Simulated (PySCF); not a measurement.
# CH4: single-point calculation

The run: single-point calculation of CH4, multiplicity 3. Method and program: wB97X/def2-TZVPP, UKS (PySCF 2.14.0).

The geometry is that of the parent species in another charge or spin state. The geometry comes from this level: PBE0-D4/def2-TZVP.

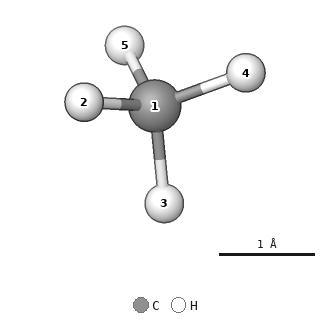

**Figure 1.** The input geometry (ball-and-stick view, seen on its broad side; atoms are numbered from 1 in the order of the input). Bond lengths as drawn: C–H 1.09 Å.

## Input (job.py)
```python
from pyscf import gto, dft

mol = gto.M(
    atom='''
C      0.000000     0.000000     0.000000
H      0.159000    -0.243200     1.050200
H     -1.006700     0.395200    -0.132900
H      0.119700    -0.899500    -0.603300
H      0.728100     0.747400    -0.313900
''',
    max_memory=1860,
    spin=2,
    verbose=4,
    basis='def2-tzvpp',
    charge=0,
)

mf = dft.UKS(mol)
mf.xc = 'wb97x'
mf.conv_tol = 1e-10
mf.grids.level = 5
mf.kernel()
if not mf.converged:
    mf = mf.newton().run(mf.mo_coeff, mf.mo_occ)

energy = mf.e_tot
print('Final energy', energy)
```

Launch command:
```bash
OMP_NUM_THREADS=1 python job.py
```

## Log
```
PySCF version 2.14.0

[INPUT] num. atoms = 5
[INPUT] num. electrons = 10
[INPUT] charge = 0
[INPUT] spin (= nelec alpha-beta = 2S) = 2
[INPUT] symmetry False subgroup None
[INPUT] Mole.unit = angstrom
[INPUT] Symbol           X                Y                Z      unit          X                Y                Z       unit  Magmom
[INPUT]  1 C      0.000000000000   0.000000000000   0.000000000000 AA    0.000000000000   0.000000000000   0.000000000000 Bohr   0.0
[INPUT]  2 H      0.159000000000  -0.243200000000   1.050200000000 AA    0.300466453806  -0.459581393494   1.984590376018 Bohr   0.0
[INPUT]  3 H     -1.006700000000   0.395200000000  -0.132900000000 AA   -1.902387289600   0.746819764428  -0.251144601955 Bohr   0.0
[INPUT]  4 H      0.119700000000  -0.899500000000  -0.603300000000 AA    0.226200217110  -1.699808649046  -1.140071770950 Bohr   0.0
[INPUT]  5 H      0.728100000000   0.747400000000  -0.313900000000 AA    1.375909591296   1.412381305500  -0.593185030501 Bohr   0.0

nuclear repulsion = 13.439764277917
number of shells = 35
number of NR pGTOs = 110
number of NR cGTOs = 87
basis = def2-tzvpp
ecp = {}

******** <class 'pyscf.dft.uks.UKS'> ********
method = UKS
initial guess = minao
damping factor = 0
level_shift factor = 0
DIIS = <class 'pyscf.scf.diis.CDIIS'>
diis_start_cycle = 1
diis_space = 8
diis_damp = 0
SCF conv_tol = 1e-10
SCF conv_tol_grad = None
SCF max_cycles = 50
direct_scf = True
direct_scf_tol = 1e-13
number electrons alpha = 6  beta = 4
XC library pyscf.dft.libxc version 7.0.0
    S. Lehtola, C. Steigemann, M. J.T. Oliveira, and M. A.L. Marques.,  SoftwareX 7, 1–5 (2018)
XC functionals = wb97x
radial grids:
    Treutler-Ahlrichs [JCP 102, 346 (1995); DOI:10.1063/1.469408] (M4) radial grids

becke partition: Becke, JCP 88, 2547 (1988); DOI:10.1063/1.454033
pruning grids: <function nwchem_prune>
grids dens level: 5
symmetrized grids: False
atomic radii adjust function: <function treutler_atomic_radii_adjust>
small_rho_cutoff = 0
Set gradient conv threshold to 1e-05
tot grids = 137144
init E= -40.3234492559052
  alpha nocc = 6  HOMO = 0.087356423209858  LUMO = 0.165852124700278

WARN: beta  nocc = 4  HOMO -0.472685347366436 >= LUMO -0.472673369211692

WARN: HOMO 0.087356423209858 >= LUMO -0.472673369211692

cycle= 1 E= -40.0887260977602  delta_E= 0.235  |g|= 0.137  |ddm|= 21.5
  alpha nocc = 6  HOMO = -0.117365887219872  LUMO = 0.153083931746528
  beta  nocc = 4  HOMO = -0.621010488385461  LUMO = -0.339025493062692

WARN: HOMO -0.117365887219872 >= LUMO -0.339025493062692

cycle= 2 E= -40.1002651359522  delta_E= -0.0115  |g|= 0.0666  |ddm|= 3.65
  alpha nocc = 6  HOMO = -0.10544506705941  LUMO = 0.172134639310017
  beta  nocc = 4  HOMO = -0.587907748200355  LUMO = -0.296275513414763

WARN: HOMO -0.10544506705941 >= LUMO -0.296275513414763

cycle= 3 E= -40.1024151437482  delta_E= -0.00215  |g|= 0.0147  |ddm|= 0.81
  alpha nocc = 6  HOMO = -0.105294556478707  LUMO = 0.174691941210294
  beta  nocc = 4  HOMO = -0.590261279703028  LUMO = -0.294080990066334

WARN: HOMO -0.105294556478707 >= LUMO -0.294080990066334

cycle= 4 E= -40.1026743984771  delta_E= -0.000259  |g|= 0.00441  |ddm|= 0.319
  alpha nocc = 6  HOMO = -0.105189655071037  LUMO = 0.17636127771864
  beta  nocc = 4  HOMO = -0.589772472584598  LUMO = -0.293202097779059

WARN: HOMO -0.105189655071037 >= LUMO -0.293202097779059

cycle= 5 E= -40.1027671562265  delta_E= -9.28e-05  |g|= 0.00291  |ddm|= 0.301
  alpha nocc = 6  HOMO = -0.105255866263565  LUMO = 0.176305809464093
  beta  nocc = 4  HOMO = -0.590106895795885  LUMO = -0.292969820775198

WARN: HOMO -0.105255866263565 >= LUMO -0.292969820775198

cycle= 6 E= -40.1028111303474  delta_E= -4.4e-05  |g|= 0.00187  |ddm|= 0.215
  alpha nocc = 6  HOMO = -0.105335707949262  LUMO = 0.17590872106443
  beta  nocc = 4  HOMO = -0.589976713514141  LUMO = -0.292414707193618

WARN: HOMO -0.105335707949262 >= LUMO -0.292414707193618

cycle= 7 E= -40.1028520697127  delta_E= -4.09e-05  |g|= 0.000829  |ddm|= 0.355
  alpha nocc = 6  HOMO = -0.105303881888481  LUMO = 0.175632672776288
  beta  nocc = 4  HOMO = -0.589854403990191  LUMO = -0.292264400451685

WARN: HOMO -0.105303881888481 >= LUMO -0.292264400451685

cycle= 8 E= -40.1028595506426  delta_E= -7.48e-06  |g|= 0.000655  |ddm|= 0.124
  alpha nocc = 6  HOMO = -0.105295862478442  LUMO = 0.175559390213129
  beta  nocc = 4  HOMO = -0.58980971459306  LUMO = -0.292217050084233

WARN: HOMO -0.105295862478442 >= LUMO -0.292217050084233

cycle= 9 E= -40.1028627620219  delta_E= -3.21e-06  |g|= 0.000648  |ddm|= 0.0406
  alpha nocc = 6  HOMO = -0.105306877870561  LUMO = 0.175540442067116
  beta  nocc = 4  HOMO = -0.589775226478491  LUMO = -0.292198833247301

WARN: HOMO -0.105306877870561 >= LUMO -0.292198833247301

cycle= 10 E= -40.1028649804546  delta_E= -2.22e-06  |g|= 0.000653  |ddm|= 0.0218
  alpha nocc = 6  HOMO = -0.105270074684753  LUMO = 0.175564296536836
  beta  nocc = 4  HOMO = -0.589851057213618  LUMO = -0.292228138610444

WARN: HOMO -0.105270074684753 >= LUMO -0.292228138610444

[... cycles 11 to 40 left out ...]
cycle= 41 E= -40.1028009245621  delta_E= -1.27e-06  |g|= 7.92e-05  |ddm|= 0.0776
  alpha nocc = 6  HOMO = -0.105117897087862  LUMO = 0.175463277559687
  beta  nocc = 4  HOMO = -0.590544127619984  LUMO = -0.292364958369618

WARN: HOMO -0.105117897087862 >= LUMO -0.292364958369618

cycle= 42 E= -40.1028023150296  delta_E= -1.39e-06  |g|= 9.45e-05  |ddm|= 0.0868
  alpha nocc = 6  HOMO = -0.105085631111503  LUMO = 0.175468635617071
  beta  nocc = 4  HOMO = -0.590338356762351  LUMO = -0.29265318239144

WARN: HOMO -0.105085631111503 >= LUMO -0.29265318239144

cycle= 43 E= -40.1028025304148  delta_E= -2.15e-07  |g|= 0.0001  |ddm|= 0.00891
  alpha nocc = 6  HOMO = -0.105646169368615  LUMO = 0.174041845239697
  beta  nocc = 4  HOMO = -0.59024570044271  LUMO = -0.290995144843958

WARN: HOMO -0.105646169368615 >= LUMO -0.290995144843958

cycle= 44 E= -40.1028076505742  delta_E= -5.12e-06  |g|= 0.000574  |ddm|= 0.417
  alpha nocc = 6  HOMO = -0.105405435941535  LUMO = 0.174540419764198
  beta  nocc = 4  HOMO = -0.590333355091339  LUMO = -0.291936017407547

WARN: HOMO -0.105405435941535 >= LUMO -0.291936017407547

cycle= 45 E= -40.1028064605732  delta_E= 1.19e-06  |g|= 0.000163  |ddm|= 0.139
  alpha nocc = 6  HOMO = -0.105436347670764  LUMO = 0.174450147828436
  beta  nocc = 4  HOMO = -0.590309492253536  LUMO = -0.291897226057575

WARN: HOMO -0.105436347670764 >= LUMO -0.291897226057575

cycle= 46 E= -40.1028068314323  delta_E= -3.71e-07  |g|= 0.00017  |ddm|= 0.0285
  alpha nocc = 6  HOMO = -0.105347036432725  LUMO = 0.174610206155892
  beta  nocc = 4  HOMO = -0.59015421514642  LUMO = -0.292384664979114

WARN: HOMO -0.105347036432725 >= LUMO -0.292384664979114

cycle= 47 E= -40.1028064889089  delta_E= 3.43e-07  |g|= 8.67e-05  |ddm|= 0.0402
  alpha nocc = 6  HOMO = -0.105492139515516  LUMO = 0.174257896858229
  beta  nocc = 4  HOMO = -0.590247526317643  LUMO = -0.291941915944715

WARN: HOMO -0.105492139515516 >= LUMO -0.291941915944715

cycle= 48 E= -40.1028077167782  delta_E= -1.23e-06  |g|= 0.000118  |ddm|= 0.104
  alpha nocc = 6  HOMO = -0.105474169495093  LUMO = 0.174294869210959
  beta  nocc = 4  HOMO = -0.590251742329447  LUMO = -0.292015661508728

WARN: HOMO -0.105474169495093 >= LUMO -0.292015661508728

cycle= 49 E= -40.1028076133575  delta_E= 1.03e-07  |g|= 8.85e-05  |ddm|= 0.0103
  alpha nocc = 6  HOMO = -0.105531914776144  LUMO = 0.174138531490005
  beta  nocc = 4  HOMO = -0.590213452385565  LUMO = -0.291899874409737

WARN: HOMO -0.105531914776144 >= LUMO -0.291899874409737

cycle= 50 E= -40.1028081418833  delta_E= -5.29e-07  |g|= 0.000119  |ddm|= 0.0501
```

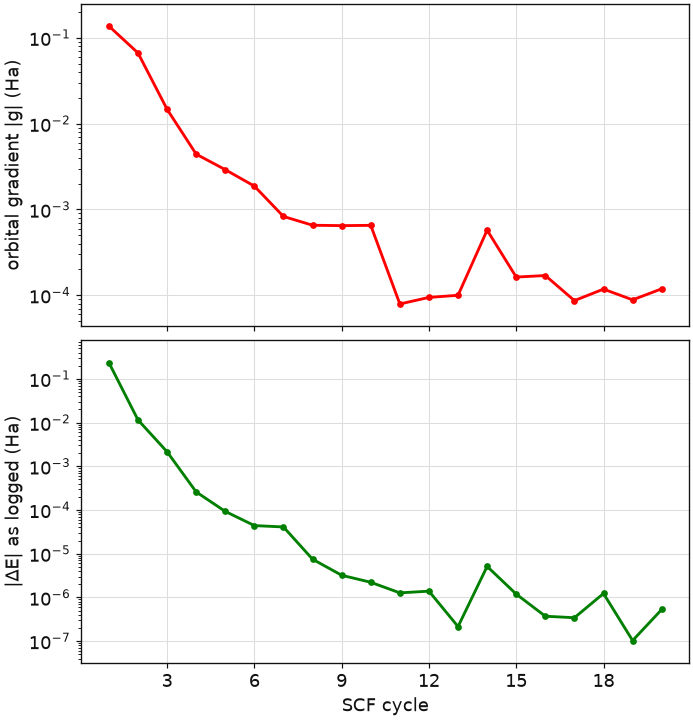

**Figure 2.** Convergence of the self-consistent field: orbital gradient |g| and size of the energy change against the SCF cycle. All cycles printed in the log are drawn one after another.

```
SCF not converged.
SCF energy = -40.1028081418833 after 50 cycles  <S^2> = 2.0038695  2S+1 = 3.0025785

******** <class 'pyscf.soscf.newton_ah.SecondOrderUKS'> ********
method = SecondOrderUKS
initial guess = minao
damping factor = 0
level_shift factor = 0
DIIS = <class 'pyscf.scf.diis.CDIIS'>
diis_start_cycle = 1
diis_space = 8
diis_damp = 0
SCF conv_tol = 1e-10
SCF conv_tol_grad = None
SCF max_cycles = 50
direct_scf = True
direct_scf_tol = 1e-13
number electrons alpha = 6  beta = 4
XC library pyscf.dft.libxc version 7.0.0
    S. Lehtola, C. Steigemann, M. J.T. Oliveira, and M. A.L. Marques.,  SoftwareX 7, 1–5 (2018)
XC functionals = wb97x
radial grids:
    Treutler-Ahlrichs [JCP 102, 346 (1995); DOI:10.1063/1.469408] (M4) radial grids

becke partition: Becke, JCP 88, 2547 (1988); DOI:10.1063/1.454033
pruning grids: <function nwchem_prune>
grids dens level: 5
symmetrized grids: False
atomic radii adjust function: <function treutler_atomic_radii_adjust>
small_rho_cutoff = 0
******** <class 'pyscf.dft.uks.UKS'> Newton solver flags ********
SCF tol = 1e-10
conv_tol_grad = None
max. SCF cycles = 50
direct_scf = True
direct_scf_tol = 1e-13
max_cycle_inner = 12
max_stepsize = 0.05
ah_start_tol = 1e+09
ah_level_shift = 0
ah_conv_tol = 1e-12
ah_lindep = 1e-14
ah_start_cycle = 1
ah_max_cycle = 40
ah_grad_trust_region = 2.5
kf_interval = 4
kf_trust_region = 5
canonicalization = True
Set conv_tol_grad to 1e-05
  alpha nocc = 6  HOMO = -0.105502663839167  LUMO = 0.174160449256581
  beta  nocc = 4  HOMO = -0.590147098970609  LUMO = -0.292100802957579

WARN: HOMO -0.105502663839167 >= LUMO -0.292100802957579

Initial guess E= -40.1028081418833  |g|= 0.000118794
macro= 0  E= -40.1028083819901  delta_E= -2.40107e-07  |g|= 0.000118794  1 KF 5 JK
macro= 1  E= -40.1028099746816  delta_E= -1.59269e-06  |g|= 0.000790432  3 KF 15 JK
macro= 2  E= -40.1028102746648  delta_E= -2.99983e-07  |g|= 0.000415513  1 KF 5 JK
macro= 3  E= -40.1028105424692  delta_E= -2.67804e-07  |g|= 7.36391e-06  3 KF 17 JK
macro= 4  E= -40.1028105424704  delta_E= -1.19371e-12  |g|= 3.27301e-06  1 KF 2 JK
Canonicalize SCF orbitals
macro X = 5  E=-40.1028105424704  |g|= 3.27301e-06  total 10 KF 50 JK

WARN: HOMO -0.10600696525308823 > LUMO -0.2916581586747738 was found in the canonicalized orbitals.

converged SCF energy = -40.1028105424704  <S^2> = 2.0039779  2S+1 = 3.0026508
Final energy -40.10281054247041
```

## Results in brief

```csv
quantity,value
outcome,converged
total energy,−40.102811 hartree
basis functions,87
⟨S²⟩,2.004
dipole moment,0.53 D
hardware,"1 thread of Arm Neoverse V1, 24 GiB of memory available, shared host"
wall time,2.2 min
peak memory,0.58 GiB
```

## Notes

Further notes kept with the run: logged alpha LUMO and gap are faulty.
